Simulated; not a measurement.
# The hydrogen interstitial H_i (antibonding, by N) in GaN (P6_3mc) at charge +1, part 2 of 2

One charge state (+1) of a hydrogen interstitial in GaN (P6_3mc), run in a cell of 72 host atoms with 1 H put in.

Plane-wave PAW DFT, r2SCAN; relaxation and single points of a defect supercell at fixed charge in a uniform background.

So far: Set-up; Geometry, r2SCAN.

## Step 2: Geometry, r2SCAN (continued)

Level of this step: plane-wave PAW DFT, r2SCAN; relaxation of all atoms of a defect supercell at fixed charge in a uniform background; PAW set soft_1.

Relaxation path:

```csv
step,energy less that of the first step (eV),largest force component (eV/Å)
1,0.0000,4.1276
2,-2.1084,1.4594
3,-2.1590,8.0298
4,-2.6896,0.7011
5,-2.7040,0.0668
6,-2.7066,0.0536
7,-2.7073,0.0123
```

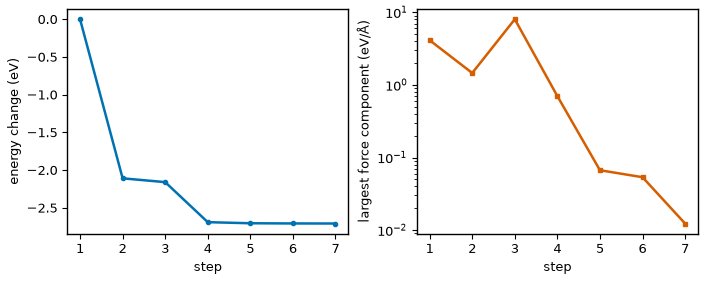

Energy and largest force along the relaxation.

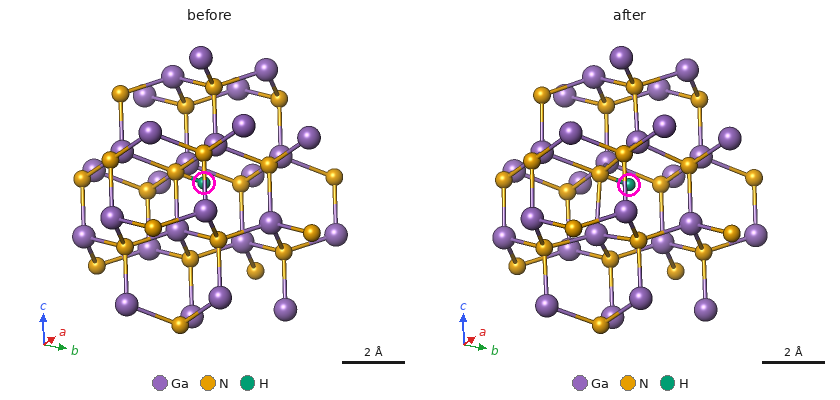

Before and after: the atoms that start within 5 Å of the centre. H73, which moves most, is ringed if it is among them.

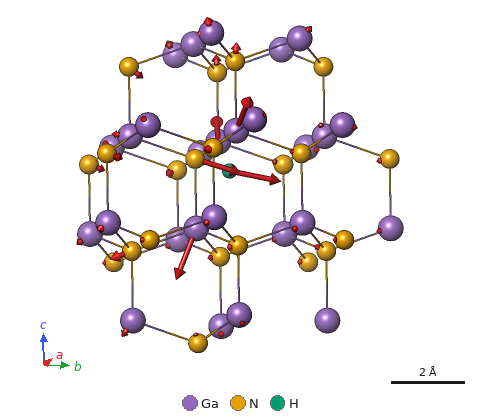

Displacements in the relaxation from the typed sites near the centre, exaggerated, the mean shift taken out; the longest in the cell stands for 0.16 Å.

The atoms that moved most (Å, from the sites as typed, ahead of the random displacement, the mean shift of all atoms taken out):

```csv
atom,dx,dy,dz,length
H73,0.004,0.155,-0.032,0.159
Ga34,-0.134,0.018,0.081,0.158
Ga58,0.133,0.019,0.082,0.157
Ga33,0.005,-0.060,-0.143,0.155
N35,0.004,0.130,-0.041,0.137
N28,0.002,-0.052,-0.019,0.055
N64,0.016,0.001,0.036,0.040
N40,-0.009,0.000,0.036,0.037
```

The largest force component ends at 0.0123 eV/Å, within the tolerance of 0.02 eV/Å. The energy fell by 2.71 eV, counted from the randomly displaced start.

Neighbours of H73 at the end:

```csv
atom,distance (Å)
N35,1.034
Ga58,2.017
Ga34,2.026
Ga33,2.067
N67,2.258
N43,2.272
Ga66,2.700
N36,2.704
N60,2.706
Ga65,2.731
Ga41,2.732
```

## Step 3: Single point

The relaxed structure is kept and the sampling changed to a 2×2×2 shifted mesh. This run also reports how far each state near the gap is spread.

The sampling is now a 2×2×2 shifted mesh.

qp1.point/input.yaml reads:

```yaml
crystal:
  checkpoint: "../qp1.relax.run"
  host: checkpoint
total_charge: 1
basis:
  ecutwfc: 500
  xc_grid: 2
hamiltonian:
  xc: r2scan
  pseudopotentials: { kind: paw, paw: { folder: soft_1 } }
kpoints:
  mp_grid: { grid: [2, 2, 2], shift: [0.5, 0.5, 0.5] }
scf:
  occupations: { method: fermi_dirac, width: 0.01 }
  max_iter: 100
output:
  forces: true
  eigenvalues: true
  charged_corrections:
    epsilon: [5.83, 5.83, 6.02]
    static_epsilon: [10.1, 10.1, 11.19]
    defect_position: [0.614274, 0.561881, 0.405413]
  eigenstates: { localisation: true }
  populations: true
  band_densities: [{ bands: [v1, v1] }, { bands: [c1, c1] }]
  write_density: true
  write_potential: true
  volumetric_format: npy
  elf: true
checkpoint:
  read: "../qp1.relax.run"
  write: "../qp1.point.run"
  compress: false
  write_wavefunctions: false
  write_every: 100000
```

On the command line:

```
dft run input.yaml --threads 8 --pin off --max-ram 15073MiB --backend cpu --events-out ev --progress --plain --runs-dir out
```

Numbers of over 12 decimals in the logs are rounded to 6 here.

Output:

```text
[...]
crystal.checkpoint: the structure is that of <dir>, a `relax` run, at its step 7: its result, under r2scan at a charge of 1 e; 73 atoms read, 0 with a starting moment; crystal.structure_sha256 for this input is
[...]
Crystal: 73 atoms, lattice volume = 782.547 Å³
Basis set: ecut = 500 eV, 19861 PW (Γ), exchange–correlation on 144×144×150 points (8 copies of the dense FFT grid, shifted against one another)
Bands: 397, of which v1, the nominal top of the filled ones, is band 324 counted from 1 (323 counted from 0)
Symmetry: 1 space group operations
[...]
k-points: 4 of 8 (time reversal used)
[...]
Stability of the state it starts from, as read at its close in the unpolarized treatment: not read negative (Ritz values of 1 − χ₀K, real part plus size of imaginary part, from 1.1 to 1.3, by its mixing steps under no symmetry)
[...]
SCF iter   7: F=-150375.002176 eV  HF=-150375.002176 eV  |F-HF|=2.33e-8  |Δ(HF+E_count)|=   4.94e-8  Δρ=2.47e-6  dr2=4.18e-8  dr2_τ=6.19e-9  ethr=1.54e-11  ⟨swp⟩=7.5  Hψ=11066  notcnv=0
SCF 1 converged in 7 iterations: F = -150375.002176 eV  dr2 = 4.18e-8
[...]
SCF converged after 7 iterations
Free energy (F): -150375.002176 eV
[...]
Internal energy: -150375.002176 eV  (E = F + TS)
E sigma→0 (E₀):  -150375.002176 eV
Fermi energy:    11.863667 eV
[...]
--- Forces (eV/Å), atoms counted from 1 ---
  atom   1  Ga    -0.00736870    -0.00050057     0.00176387
  atom   2  Ga     0.00549122    -0.00834520     0.00312669
  [... 30 atoms left out ...]
  atom  33  Ga    -0.00732192     0.00982124    -0.00817431
  atom  34  Ga     0.01195766    -0.00093211    -0.00788097
  atom  35  N     -0.06119268     0.13841907    -0.07616864
  atom  36  N     -0.00826142     0.00917301    -0.00750136
  [... 6 atoms left out ...]
  atom  43  N      0.01160251    -0.01911469    -0.00638999
  [... 14 atoms left out ...]
  atom  58  Ga     0.02525412     0.01925254     0.00893076
  [... 1 atom left out ...]
  atom  60  N     -0.02103160    -0.00634497    -0.00566156
  [... 5 atoms left out ...]
  atom  66  Ga     0.01636607    -0.00704000     0.00478042
  atom  67  N      0.05824800    -0.01101096     0.02820771
  [... 5 atoms left out ...]
  atom  73  H     -0.02553299    -0.13875496     0.02451159
  max |Σ_I F_I| component: 4.35e-3 eV/Å
[...]
F Makov-Payne    = n/a  (the rows are of the electrons' constant alone; dft place-levels tells what screens the charge)
[...]
--- Band table (eV) ---
[...]
[... further k-points left out ...]
--- Löwdin populations: 73 sites ---
  site symbol       q [e]
     0     Ga     12.1235
     1     Ga     12.1238
  [... 30 atoms left out ...]
    32     Ga     12.1198
    33     Ga     12.1194
    34      N      5.8016
    35      N      5.8278
  [... 6 atoms left out ...]
    42      N      5.8296
  [... 14 atoms left out ...]
    57     Ga     12.1192
  [... 1 atom left out ...]
    59      N      5.8279
  [... 5 atoms left out ...]
    65     Ga     12.1367
    66      N      5.8298
  [... 5 atoms left out ...]
    72      H      0.6886
  spilling = 0.001730 (of n_electrons = 648.000000)
--- Band densities, each state counted as filled ---
  window                                       electrons  max residual (eV)  cut levels
  bands: [v1, v1]                               2.000000             1.2e-9           0
  bands: [c1, c1]                               2.000000             1.4e-4           0
```

The job ended after 78 s (8 threads of Arm Neoverse V2, shared host; peak memory 7 GiB).

Under r2SCAN at a 2×2×2 shifted mesh the largest force component on this structure is 0.14 eV/Å, so it isn't at rest in these settings.

States next to the filling edge at the first k-point, on the run's own zero (eigenstates.tsv). The participation number counts the atoms that a state is spread over, of 73; bands count from 0.

```csv
spin,band,energy (eV),occupation,participation,largest share on,share
both,318,9.499,2.00,39.3,N71,0.05
both,319,9.540,2.00,42.2,N31,0.05
both,320,9.560,2.00,47.7,N47,0.03
both,321,9.606,2.00,43.7,N12,0.04
both,322,9.819,2.00,46.1,N55,0.03
both,323,9.889,2.00,44.7,N23,0.04
both,324,14.264,0.00,63.5,Ga26,0.04
both,325,14.899,0.00,27.3,Ga26,0.13
both,326,15.096,0.00,62.1,Ga33,0.03
both,327,15.164,0.00,64.0,N19,0.03
both,328,15.217,0.00,65.1,Ga34,0.03
```

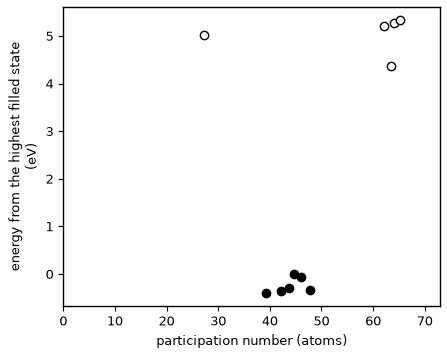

States next to the filling edge at the first k-point: energy against spread. Filled marks are occupied, open marks empty.

Under r2SCAN at the first k-point of a 2×2×2 shifted mesh, the highest filled state is spread over 45 of 73 atoms, and the lowest empty one, 4.38 eV above it, is spread over 63 of 73 atoms.

Löwdin populations of the atoms near the centre, and their excess over far atoms of the same element, which can also hold differences between inequivalent host sites (the log counts sites from 0):

```csv
atom,distance from the centre (Å),electrons,excess
H73,0.16,0.689,-
N35,0.88,5.802,-0.024
Ga34,1.99,12.119,-0.006
Ga58,2.00,12.119,-0.007
Ga33,2.01,12.120,-0.006
N67,2.37,5.830,0.004
N43,2.37,5.830,0.004
N36,2.71,5.828,0.002
```

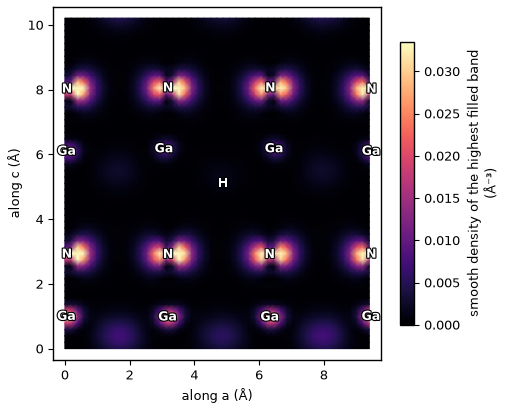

Smooth density of the highest filled band in the ac plane at fractional y = 0.562, through the centre, with atoms of Ga and N and H within 0.45 Å of it.

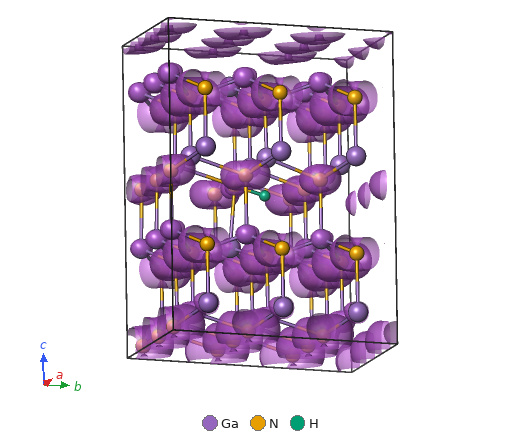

Surface of smooth density of the highest filled band = 0.0054 Å⁻³, which holds about 70 % of the integral of its size.

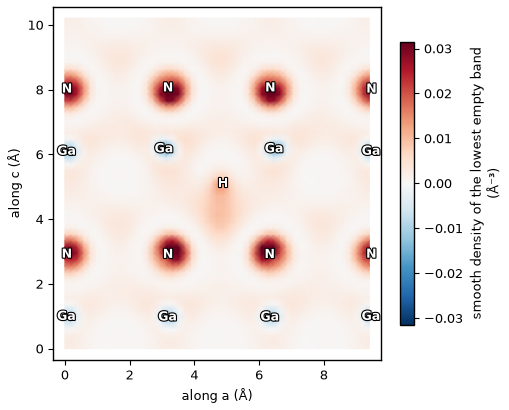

Smooth density of the lowest empty band in the ac plane at fractional y = 0.562, through the centre, with atoms of Ga and N and H within 0.45 Å of it.

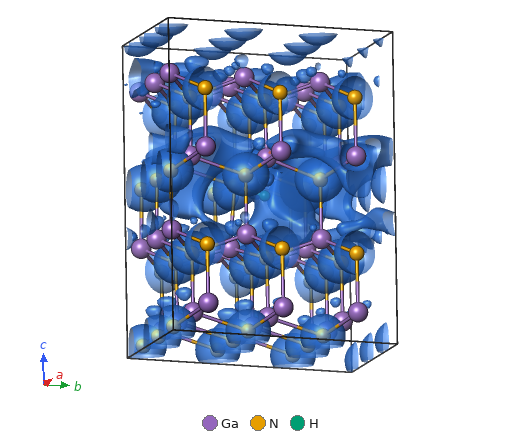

Surfaces of smooth density of the lowest empty band = ±0.0036 Å⁻³, which hold about 50 % of the integral of its size. The two colours are the two signs.

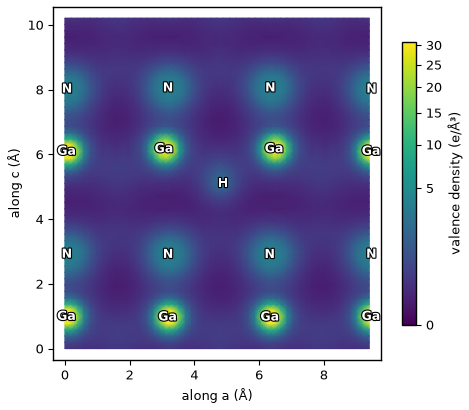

Valence density in the ac plane at fractional y = 0.562, through the centre, with atoms of Ga and N and H within 0.45 Å of it. It is the smooth field of the valence electrons, not physical close to the nuclei. The colour scale is stretched toward low values.

From the caveats of place-levels on the r2SCAN run of this state at a 2×2×2 shifted mesh, each cut to its opening words:

- charge +1: it parts from the run at its places by a charge that spreads by about 3.5 Å along one vector (1.4 Å or more is wide), by its potential at epsilon [5.83, 5.83, [...]

## Step 4: Outcome

```json
{
  "charge": "+1",
  "total moment": "none, the run has no spin polarisation",
  "energy gained in the first finished relaxation of this state as set up": "2.71 eV, from the start as set up",
  "largest displacement from the places given at the start": "0.16 Å",
  "neighbours of H73": "N 1.03, Ga 2.02, Ga 2.03, Ga 2.07, N 2.26, N 2.27 Å",
  "highest filled state at the first k-point": "spread over 45 of 73 atoms",
  "lowest empty state at the first k-point": "4.38 eV above it, spread over 63 of 73 atoms"
}
```

**Reading.** At charge +1 the cell relaxes by 2.71 eV from its start (a figure that depends in part on that start) in its first finished relaxation; after the last one (r2SCAN) atoms stand up to 0.16 Å from the places given at the start; at the first k-point the highest filled state is spread over 45 of 73 atoms and the lowest empty one lies 4.38 eV above it. place-levels (r2SCAN) holds charge +1 at 0 μB, and puts (+1/0) at 2.71 eV above the valence top, with a gap of 2.67 eV. The energy fell by 2.707 eV from the randomly displaced start; against the sites as typed, H73 ends farthest off, by 0.16 Å, once the mean shift is taken out. Against a neutral run at the same places, place-levels reads the difference in charge as wide (3.51 Å where it is widest against the cell, wide from 1.41 Å); the carrier so read can be that of either run. What this leaves open: r2SCAN makes the gap too small and tends to spread out bound carriers; force components of up to 0.14 eV/Å remain in a run at the final settings.

[Logs are printed without paths, hosts, clocks, repeated set-up lines and the standing remarks that a program may print on its own settings, such as how far it seeks lower states.]

[Hosts, paths, dates, database ids (printed as entryN), source tags and the programs' standing remarks are cut or masked in the printed files.]

[A defect's name tells the site on which it was built; relaxed atoms can leave that site.]

[For some hosts the program warned that the k-mesh of the response run may be too coarse for force constants and the static dielectric constant; such warnings are not shown here.]
